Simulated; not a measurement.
# CHGa (triplet): PBE, BLYP, r2SCAN, B97M-V, PBE0, B3LYP over vertical spin and charge gaps, def2-QZVPP

How well do these functionals follow the top wave-function level for CHGa (triplet) over vertical spin and charge gaps?

Method: def2-QZVPP, all electrons in the functionals; program: unnamed code, Gaussian basis.

Plan: PBE, BLYP, r2SCAN, B97M-V, PBE0, B3LYP, at charge 0, triplet; charge 0, singlet; charge 0, quintet; charge 1, doublet; charge 1, quartet.

10 further runs of the same task are left out: 10 set aside as unsound or not needed.

## 1. The geometry

The geometry is a PBE0/def2-TZVP stationary point (not a proven minimum). No spin-orbit coupling is included. The filled d shell of Ga may be among the frozen orbitals whatever the setting's name suggests; the logs give the count.

3 atoms, charge 0, spin multiplicity 3.

Atoms are counted from 1 here; the program's logs count them from 0.

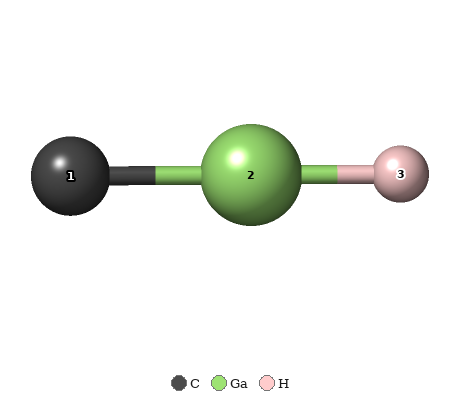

The structure; carbon dark grey, gallium green, hydrogen pink; atoms are numbered from 1 in the order of the file.

No dispersion term is added; B97M-V holds VV10 nonlocal correlation. B3LYP takes the VWN-RPA correlation.

The geometry shown and the zero of energy belong to the point charge 0, triplet. The yardstick, RCCSD(T), and other wave-function levels (R restricted, U unrestricted, valence and pair active spaces) come from earlier runs.

## 2. PBE, charge 0, triplet

File in.yaml:

```yaml
crystal:
  periodic: [false, false, false]
  atoms:
    - {symbol: C, position_ang: [0.000000, 0.000000, 1.791800]}
    - {symbol: Ga, position_ang: [0.000000, 0.000000, -0.109800]}
    - {symbol: H, position_ang: [0.000000, 0.000000, -1.682000]}
basis:
  gaussian: {orbitals: "def2-QZVPP.json"}
magnetization: {spin_polarized: true, initial_magnetization: 2}
hamiltonian: {xc: {name: PBE}}
output: {orbitals: {seedname: orbitals}}
```

Run with:

```bash
dft run in.yaml --threads 2 --pin off --events-out ev --progress --plain --max-ram 24576MiB --backend cuda --devices 0, --max-vram 18GiB
```

Output, shortened:

```text
Functional definition: PBE
  name "PBE"
  cite "Perdew, Burke & Ernzerhof, Phys. Rev. Lett. 77, 3865 (1996) doi:10.1103/PhysRevLett.77.3865"
  parent pbe
[...]
742 factors; their error is unknown
[...]
mean field -53417.87277793 eV, -1963.0706166543 hartree, gradient 3.5e-5 eV, S^2 2.004729; 3 other end points of the search recorded, 0 dependent functions left out
reference -53417.87282398 eV, -1963.0706183467 hartree; 20, 18 occupied and 156, 158 virtual orbitals, 742 factors
Total energy: -53417.87282398 eV, -1963.0706183467 hartree
```

Wall time 6.5 s (1 × H100 (card shared with other runs) with 2 threads of AMD EPYC 7R13, shared host); peak host memory 0.77 GiB.

From the report: ⟨S²⟩ of the determinant 2.005 (pure triplet: 2.00).

## 3. PBE, charge 0, singlet

Edit in.yaml of step 2 so:

```diff
@@ -8,3 +8,3 @@
   gaussian: {orbitals: "def2-QZVPP.json"}
-magnetization: {spin_polarized: true, initial_magnetization: 2}
+magnetization: {spin_polarized: true, initial_magnetization: 0}
 hamiltonian: {xc: {name: PBE}}
```

The command is unchanged.

Output, shortened:

```text
Functional definition: PBE
  name "PBE"
  cite "Perdew, Burke & Ernzerhof, Phys. Rev. Lett. 77, 3865 (1996) doi:10.1103/PhysRevLett.77.3865"
  parent pbe
[...]
742 factors; their error is unknown
[...]
mean field -53417.60320490 eV, -1963.0607100281 hartree, gradient 2.4e-5 eV, S^2 1.004703; 10 other end points of the search recorded, 0 dependent functions left out
reference -53417.60324814 eV, -1963.0607116171 hartree; 19, 19 occupied and 157, 157 virtual orbitals, 742 factors
Total energy: -53417.60324814 eV, -1963.0607116171 hartree
```

Run time: 9.5 s. Hardware: 1 × H100 (card shared with other runs) with 2 threads of AMD EPYC 7R13, shared host; peak host memory 0.79 GiB.

From the report: ⟨S²⟩ of the determinant 1.005 (pure singlet: 0.00). The determinant is far from a pure spin state, so its energy mixes those of several spin states (harmless only where they are near-degenerate, as at dissociation).

From charge 0, triplet: +26.0 kJ/mol.

## 4. PBE, charge 0, quintet

Edit in.yaml of step 3 so:

```diff
@@ -8,3 +8,3 @@
   gaussian: {orbitals: "def2-QZVPP.json"}
-magnetization: {spin_polarized: true, initial_magnetization: 0}
+magnetization: {spin_polarized: true, initial_magnetization: 4}
 hamiltonian: {xc: {name: PBE}}
```

Same command.

Output, shortened:

```text
Functional definition: PBE
  name "PBE"
  cite "Perdew, Burke & Ernzerhof, Phys. Rev. Lett. 77, 3865 (1996) doi:10.1103/PhysRevLett.77.3865"
  parent pbe
[...]
742 factors; their error is unknown
[...]
mean field -53414.79263934 eV, -1962.9574236489 hartree, gradient 1.5e-5 eV, S^2 6.003194; 7 other end points of the search recorded, 0 dependent functions left out
reference -53414.79268536 eV, -1962.9574253401 hartree; 21, 17 occupied and 155, 159 virtual orbitals, 742 factors
Total energy: -53414.79268536 eV, -1962.9574253401 hartree
```

Wall time 7.5 s (1 × H100 (card shared with other runs) with 2 threads of AMD EPYC 7R13, shared host); peak host memory 0.78 GiB.

From the report: ⟨S²⟩ of the determinant 6.003 (pure quintet: 6.00).

From charge 0, triplet: +297.2 kJ/mol.

## 5. PBE, charge 1, doublet

Edit in.yaml of step 4 so:

```diff
@@ -8,3 +8,4 @@
   gaussian: {orbitals: "def2-QZVPP.json"}
-magnetization: {spin_polarized: true, initial_magnetization: 4}
+total_charge: 1
+magnetization: {spin_polarized: true, initial_magnetization: 1}
 hamiltonian: {xc: {name: PBE}}
```

Same command.

Output, shortened:

```text
Functional definition: PBE
  name "PBE"
  cite "Perdew, Burke & Ernzerhof, Phys. Rev. Lett. 77, 3865 (1996) doi:10.1103/PhysRevLett.77.3865"
  parent pbe
[...]
742 factors; their error is unknown
[...]
mean field -53408.91048743 eV, -1962.7412585534 hartree, gradient 2.1e-5 eV, S^2 1.400481; 16 other end points of the search recorded, 0 dependent functions left out
reference -53408.91052923 eV, -1962.7412600896 hartree; 19, 18 occupied and 157, 158 virtual orbitals, 742 factors
Total energy: -53408.91052923 eV, -1962.7412600896 hartree
```

It took 14 s on 1 × H100 (card shared with other runs) with 2 threads of AMD EPYC 7R13, shared host; peak host memory 0.78 GiB.

From the report: ⟨S²⟩ of the determinant 1.400 (pure doublet: 0.75). The determinant is far from a pure spin state, so its energy mixes those of several spin states (harmless only where they are near-degenerate, as at dissociation).

From charge 0, triplet: +864.7 kJ/mol.

## 6. PBE, charge 1, quartet

Edit in.yaml of step 5 so:

```diff
@@ -9,3 +9,3 @@
 total_charge: 1
-magnetization: {spin_polarized: true, initial_magnetization: 1}
+magnetization: {spin_polarized: true, initial_magnetization: 3}
 hamiltonian: {xc: {name: PBE}}
```

Launched as before.

Output, shortened:

```text
Functional definition: PBE
  name "PBE"
  cite "Perdew, Burke & Ernzerhof, Phys. Rev. Lett. 77, 3865 (1996) doi:10.1103/PhysRevLett.77.3865"
  parent pbe
[...]
742 factors; their error is unknown
[...]
mean field -53409.19232289 eV, -1962.7516158153 hartree, gradient 7.7e-5 eV, S^2 3.751769; 0 other end points of the search recorded, 0 dependent functions left out
reference -53409.19236796 eV, -1962.7516174719 hartree; 20, 17 occupied and 156, 159 virtual orbitals, 742 factors
Total energy: -53409.19236796 eV, -1962.7516174719 hartree
```

Run time: 6 s. Hardware: 1 × H100 (card shared with other runs) with 2 threads of AMD EPYC 7R13, shared host; peak host memory 0.76 GiB.

From the report: ⟨S²⟩ of the determinant 3.752 (pure quartet: 3.75).

From charge 0, triplet: +837.5 kJ/mol.

## 7. BLYP, charge 0, triplet

Edit in.yaml of step 6 so:

```diff
@@ -8,5 +8,3 @@
   gaussian: {orbitals: "def2-QZVPP.json"}
-total_charge: 1
-magnetization: {spin_polarized: true, initial_magnetization: 3}
-hamiltonian: {xc: {name: PBE}}
-output: {orbitals: {seedname: orbitals}}
+magnetization: {spin_polarized: true, initial_magnetization: 2}
+hamiltonian: {xc: {name: BLYP}}
```

The command is unchanged.

Output, shortened:

```text
Functional definition: BLYP
  name "BLYP"
  cite "Becke, Phys. Rev. A 38, 3098 (1988) doi:10.1103/PhysRevA.38.3098"
  cite "Lee, Yang & Parr, Phys. Rev. B 37, 785 (1988) doi:10.1103/PhysRevB.37.785"
[...]
742 factors; their error is unknown
[...]
mean field -53429.00731577 eV, -1963.4798033726 hartree, gradient 7.6e-5 eV, S^2 2.004222; 4 other end points of the search recorded, 0 dependent functions left out
reference -53429.00760624 eV, -1963.4798140471 hartree; 20, 18 occupied and 156, 158 virtual orbitals, 742 factors
Total energy: -53429.00760624 eV, -1963.4798140471 hartree
```

It took 8 s on 1 × H100 (card shared with other runs) with 2 threads of AMD EPYC 7R13, shared host; peak host memory 0.76 GiB.

From the report: ⟨S²⟩ of the determinant 2.004 (pure triplet: 2.00).

## 8. BLYP, charge 0, singlet

Edit in.yaml of step 7 so:

```diff
@@ -8,3 +8,3 @@
   gaussian: {orbitals: "def2-QZVPP.json"}
-magnetization: {spin_polarized: true, initial_magnetization: 2}
+magnetization: {spin_polarized: true, initial_magnetization: 0}
 hamiltonian: {xc: {name: BLYP}}
```

Same command.

Output, shortened:

```text
Functional definition: BLYP
  name "BLYP"
  cite "Becke, Phys. Rev. A 38, 3098 (1988) doi:10.1103/PhysRevA.38.3098"
  cite "Lee, Yang & Parr, Phys. Rev. B 37, 785 (1988) doi:10.1103/PhysRevB.37.785"
[...]
742 factors; their error is unknown
[...]
mean field -53428.79126888 eV, -1963.4718637957 hartree, gradient 1.3e-5 eV, S^2 1.003583; 12 other end points of the search recorded, 0 dependent functions left out
reference -53428.79155583 eV, -1963.4718743411 hartree; 19, 19 occupied and 157, 157 virtual orbitals, 742 factors
Total energy: -53428.79155583 eV, -1963.4718743411 hartree
```

Wall time 17 s (1 × H100 (card shared with other runs) with 2 threads of AMD EPYC 7R13, shared host); peak host memory 0.77 GiB.

From the report: ⟨S²⟩ of the determinant 1.004 (pure singlet: 0.00). The determinant is far from a pure spin state, so its energy mixes those of several spin states (harmless only where they are near-degenerate, as at dissociation).

From charge 0, triplet: +20.8 kJ/mol.

## 9. BLYP, charge 0, quintet

Edit in.yaml of step 8 so:

```diff
@@ -8,3 +8,3 @@
   gaussian: {orbitals: "def2-QZVPP.json"}
-magnetization: {spin_polarized: true, initial_magnetization: 0}
+magnetization: {spin_polarized: true, initial_magnetization: 4}
 hamiltonian: {xc: {name: BLYP}}
```

Launched as before.

Output, shortened:

```text
Functional definition: BLYP
  name "BLYP"
  cite "Becke, Phys. Rev. A 38, 3098 (1988) doi:10.1103/PhysRevA.38.3098"
  cite "Lee, Yang & Parr, Phys. Rev. B 37, 785 (1988) doi:10.1103/PhysRevB.37.785"
[...]
742 factors; their error is unknown
[...]
mean field -53425.69601012 eV, -1963.3581151345 hartree, gradient 3.1e-6 eV, S^2 6.002959; 7 other end points of the search recorded, 0 dependent functions left out
reference -53425.69629037 eV, -1963.3581254334 hartree; 21, 17 occupied and 155, 159 virtual orbitals, 742 factors
Total energy: -53425.69629037 eV, -1963.3581254334 hartree
```

Wall time 13 s (1 × H100 (card shared with other runs) with 2 threads of AMD EPYC 7R13, shared host); peak host memory 0.78 GiB.

From the report: ⟨S²⟩ of the determinant 6.003 (pure quintet: 6.00).

From charge 0, triplet: +319.5 kJ/mol.

## 10. BLYP, charge 1, doublet

Edit in.yaml of step 9 so:

```diff
@@ -8,3 +8,4 @@
   gaussian: {orbitals: "def2-QZVPP.json"}
-magnetization: {spin_polarized: true, initial_magnetization: 4}
+total_charge: 1
+magnetization: {spin_polarized: true, initial_magnetization: 1}
 hamiltonian: {xc: {name: BLYP}}
```

The command is unchanged.

Output, shortened:

```text
Functional definition: BLYP
  name "BLYP"
  cite "Becke, Phys. Rev. A 38, 3098 (1988) doi:10.1103/PhysRevA.38.3098"
  cite "Lee, Yang & Parr, Phys. Rev. B 37, 785 (1988) doi:10.1103/PhysRevB.37.785"
[...]
742 factors; their error is unknown
[...]
mean field -53420.18085619 eV, -1963.1554369660 hartree, gradient 3.7e-5 eV, S^2 1.331261; 16 other end points of the search recorded, 0 dependent functions left out
reference -53420.18114258 eV, -1963.1554474904 hartree; 19, 18 occupied and 157, 158 virtual orbitals, 742 factors
Total energy: -53420.18114258 eV, -1963.1554474904 hartree
```

Run time: 13 s. Hardware: 1 × H100 (card shared with other runs) with 2 threads of AMD EPYC 7R13, shared host; peak host memory 0.78 GiB.

From the report: ⟨S²⟩ of the determinant 1.331 (pure doublet: 0.75). The determinant is far from a pure spin state, so its energy mixes those of several spin states (harmless only where they are near-degenerate, as at dissociation).

From charge 0, triplet: +851.6 kJ/mol.

## 11. BLYP, charge 1, quartet

Edit in.yaml of step 10 so:

```diff
@@ -9,3 +9,3 @@
 total_charge: 1
-magnetization: {spin_polarized: true, initial_magnetization: 1}
+magnetization: {spin_polarized: true, initial_magnetization: 3}
 hamiltonian: {xc: {name: BLYP}}
```

Same command.

Output, shortened:

```text
Functional definition: BLYP
  name "BLYP"
  cite "Becke, Phys. Rev. A 38, 3098 (1988) doi:10.1103/PhysRevA.38.3098"
  cite "Lee, Yang & Parr, Phys. Rev. B 37, 785 (1988) doi:10.1103/PhysRevB.37.785"
[...]
742 factors; their error is unknown
[...]
mean field -53420.27157790 eV, -1963.1587709272 hartree, gradient 2.2e-5 eV, S^2 3.752537; 0 other end points of the search recorded, 0 dependent functions left out
reference -53420.27186430 eV, -1963.1587814522 hartree; 20, 17 occupied and 156, 159 virtual orbitals, 742 factors
Total energy: -53420.27186430 eV, -1963.1587814522 hartree
```

Wall time 6 s (1 × H100 (card shared with other runs) with 2 threads of AMD EPYC 7R13, shared host); peak host memory 0.75 GiB.

From the report: ⟨S²⟩ of the determinant 3.753 (pure quartet: 3.75).

From charge 0, triplet: +842.9 kJ/mol.

## 12. r2SCAN, charge 0, triplet

Edit in.yaml of step 11 so:

```diff
@@ -8,4 +8,3 @@
   gaussian: {orbitals: "def2-QZVPP.json"}
-total_charge: 1
-magnetization: {spin_polarized: true, initial_magnetization: 3}
-hamiltonian: {xc: {name: BLYP}}
+magnetization: {spin_polarized: true, initial_magnetization: 2}
+hamiltonian: {xc: {name: r2SCAN}}
```

Launched as before.

Output, shortened:

```text
Functional definition: r2SCAN
  name "r2SCAN"
  cite "Furness, Kaplan, Ning, Perdew & Sun, J. Phys. Chem. Lett. 11, 8208 (2020) doi:10.1021/acs.jpclett.0c02405"
  cite "Furness, Kaplan, Ning, Perdew & Sun, J. Phys. Chem. Lett. 11, 9248 (2020) doi:10.1021/acs.jpclett.0c03077"
  parent r2scan
[...]
742 factors; their error is unknown
[...]
mean field -53426.14032812 eV, -1963.3744435200 hartree, gradient 3.3e-5 eV, S^2 2.009225; 1 other end points of the search recorded, 0 dependent functions left out
reference -53426.14034708 eV, -1963.3744442166 hartree; 20, 18 occupied and 156, 158 virtual orbitals, 742 factors
Total energy: -53426.14034708 eV, -1963.3744442166 hartree
```

Run time: 5.5 s. Hardware: 1 × H100 (card shared with other runs) with 2 threads of AMD EPYC 7R13, shared host; peak host memory 0.78 GiB.

From the report: ⟨S²⟩ of the determinant 2.009 (pure triplet: 2.00).

## 13. r2SCAN, charge 0, singlet

Edit in.yaml of step 12 so:

```diff
@@ -8,3 +8,3 @@
   gaussian: {orbitals: "def2-QZVPP.json"}
-magnetization: {spin_polarized: true, initial_magnetization: 2}
+magnetization: {spin_polarized: true, initial_magnetization: 0}
 hamiltonian: {xc: {name: r2SCAN}}
```

The command is unchanged.

Output, shortened:

```text
Functional definition: r2SCAN
  name "r2SCAN"
  cite "Furness, Kaplan, Ning, Perdew & Sun, J. Phys. Chem. Lett. 11, 8208 (2020) doi:10.1021/acs.jpclett.0c02405"
  cite "Furness, Kaplan, Ning, Perdew & Sun, J. Phys. Chem. Lett. 11, 9248 (2020) doi:10.1021/acs.jpclett.0c03077"
  parent r2scan
[...]
742 factors; their error is unknown
[...]
mean field -53425.95350613 eV, -1963.3675779383 hartree, gradient 2.7e-5 eV, S^2 1.010471; 4 other end points of the search recorded, 0 dependent functions left out
reference -53425.95352507 eV, -1963.3675786343 hartree; 19, 19 occupied and 157, 157 virtual orbitals, 742 factors
Total energy: -53425.95352507 eV, -1963.3675786343 hartree
```

It took 9 s on 1 × H100 (card shared with other runs) with 2 threads of AMD EPYC 7R13, shared host; peak host memory 0.78 GiB.

From the report: ⟨S²⟩ of the determinant 1.010 (pure singlet: 0.00). The determinant is far from a pure spin state, so its energy mixes those of several spin states (harmless only where they are near-degenerate, as at dissociation).

From charge 0, triplet: +18.0 kJ/mol.

## 14. r2SCAN, charge 0, quintet

Edit in.yaml of step 13 so:

```diff
@@ -8,3 +8,3 @@
   gaussian: {orbitals: "def2-QZVPP.json"}
-magnetization: {spin_polarized: true, initial_magnetization: 0}
+magnetization: {spin_polarized: true, initial_magnetization: 4}
 hamiltonian: {xc: {name: r2SCAN}}
```

Same command.

Output, shortened:

```text
Functional definition: r2SCAN
  name "r2SCAN"
  cite "Furness, Kaplan, Ning, Perdew & Sun, J. Phys. Chem. Lett. 11, 8208 (2020) doi:10.1021/acs.jpclett.0c02405"
  cite "Furness, Kaplan, Ning, Perdew & Sun, J. Phys. Chem. Lett. 11, 9248 (2020) doi:10.1021/acs.jpclett.0c03077"
  parent r2scan
[...]
742 factors; their error is unknown
[...]
mean field -53423.46391865 eV, -1963.2760872859 hartree, gradient 2.5e-5 eV, S^2 6.008043; 8 other end points of the search recorded, 0 dependent functions left out
reference -53423.46393942 eV, -1963.2760880494 hartree; 21, 17 occupied and 155, 159 virtual orbitals, 742 factors
Total energy: -53423.46393942 eV, -1963.2760880494 hartree
```

It took 13 s on 1 × H100 (card shared with other runs) with 2 threads of AMD EPYC 7R13, shared host; peak host memory 0.8 GiB.

From the report: ⟨S²⟩ of the determinant 6.008 (pure quintet: 6.00).

From charge 0, triplet: +258.2 kJ/mol.

## 15. r2SCAN, charge 1, doublet

Edit in.yaml of step 14 so:

```diff
@@ -8,3 +8,4 @@
   gaussian: {orbitals: "def2-QZVPP.json"}
-magnetization: {spin_polarized: true, initial_magnetization: 4}
+total_charge: 1
+magnetization: {spin_polarized: true, initial_magnetization: 1}
 hamiltonian: {xc: {name: r2SCAN}}
```

Launched as before.

Output, shortened:

```text
Functional definition: r2SCAN
  name "r2SCAN"
  cite "Furness, Kaplan, Ning, Perdew & Sun, J. Phys. Chem. Lett. 11, 8208 (2020) doi:10.1021/acs.jpclett.0c02405"
  cite "Furness, Kaplan, Ning, Perdew & Sun, J. Phys. Chem. Lett. 11, 9248 (2020) doi:10.1021/acs.jpclett.0c03077"
  parent r2scan
[...]
742 factors; their error is unknown
[...]
mean field -53417.34425233 eV, -1963.0511936967 hartree, gradient 1.9e-5 eV, S^2 1.511998; 11 other end points of the search recorded, 0 dependent functions left out
reference -53417.34426687 eV, -1963.0511942312 hartree; 19, 18 occupied and 157, 158 virtual orbitals, 742 factors
Total energy: -53417.34426687 eV, -1963.0511942312 hartree
```

Run time: 12 s. Hardware: 1 × H100 (card shared with other runs) with 2 threads of AMD EPYC 7R13, shared host; peak host memory 0.8 GiB.

From the report: ⟨S²⟩ of the determinant 1.512 (pure doublet: 0.75). The determinant is far from a pure spin state, so its energy mixes those of several spin states (harmless only where they are near-degenerate, as at dissociation).

From charge 0, triplet: +848.7 kJ/mol.

## 16. r2SCAN, charge 1, quartet

Edit in.yaml of step 15 so:

```diff
@@ -9,3 +9,3 @@
 total_charge: 1
-magnetization: {spin_polarized: true, initial_magnetization: 1}
+magnetization: {spin_polarized: true, initial_magnetization: 3}
 hamiltonian: {xc: {name: r2SCAN}}
```

The command is unchanged.

Output, shortened:

```text
Functional definition: r2SCAN
  name "r2SCAN"
  cite "Furness, Kaplan, Ning, Perdew & Sun, J. Phys. Chem. Lett. 11, 8208 (2020) doi:10.1021/acs.jpclett.0c02405"
  cite "Furness, Kaplan, Ning, Perdew & Sun, J. Phys. Chem. Lett. 11, 9248 (2020) doi:10.1021/acs.jpclett.0c03077"
  parent r2scan
[...]
742 factors; their error is unknown
[...]
mean field -53417.76250466 eV, -1963.0665641863 hartree, gradient 8.1e-5 eV, S^2 3.753026; 0 other end points of the search recorded, 0 dependent functions left out
reference -53417.76252004 eV, -1963.0665647515 hartree; 20, 17 occupied and 156, 159 virtual orbitals, 742 factors
Total energy: -53417.76252004 eV, -1963.0665647515 hartree
```

Wall time 9 s (1 × H100 (card shared with other runs) with 2 threads of AMD EPYC 7R13, shared host); peak host memory 0.78 GiB.

From the report: ⟨S²⟩ of the determinant 3.753 (pure quartet: 3.75).

From charge 0, triplet: +808.3 kJ/mol.

## 17. B97M-V, charge 0, triplet

Edit in.yaml of step 16 so:

```diff
@@ -8,4 +8,3 @@
   gaussian: {orbitals: "def2-QZVPP.json"}
-total_charge: 1
-magnetization: {spin_polarized: true, initial_magnetization: 3}
-hamiltonian: {xc: {name: r2SCAN}}
+magnetization: {spin_polarized: true, initial_magnetization: 2}
+hamiltonian: {xc: {name: B97M-V}}
```

The command is unchanged.

Output, shortened:

```text
Functional definition: B97M-V
  name "B97M-V"
  cite "Mardirossian & Head-Gordon, J. Chem. Phys. 142, 074111 (2015) doi:10.1063/1.4907719"
  cite "Becke, J. Chem. Phys. 107, 8554 (1997) doi:10.1063/1.475007"
  cite "Vydrov & Van Voorhis, J. Chem. Phys. 133, 244103 (2010) doi:10.1063/1.3521275"
  # Of w^i u^j: cxij and so on, Table III.
[...]
  gx(w, u) = cx00 + cx01*u + cx02*u^2 + (cx10 + cx11*u)*w
[...]
  gos(w, u) = cos00 + cos01*u + cos03*u^3 + cos10*w + cos32*w^3*u^2
[...]
      + integral(e_c_pw_mod_opposite_spin*gos(b97_w_opposite, b97_u_opposite)) + vv10(b, c)
742 factors; their error is unknown
[...]
mean field -53417.08677961 eV, -1963.0417317490 hartree, gradient 4.9e-5 eV, S^2 2.009442; 4 other end points of the search recorded, 0 dependent functions left out
reference -53417.08684364 eV, -1963.0417341019 hartree; 20, 18 occupied and 156, 158 virtual orbitals, 742 factors
Total energy: -53417.08684364 eV, -1963.0417341019 hartree
```

Run time: 7.5 s. Hardware: 1 × H100 (card shared with other runs) with 2 threads of AMD EPYC 7R13, shared host; peak host memory 0.83 GiB.

From the report: ⟨S²⟩ of the determinant 2.009 (pure triplet: 2.00).

(Part 1 of 2 ends here.)
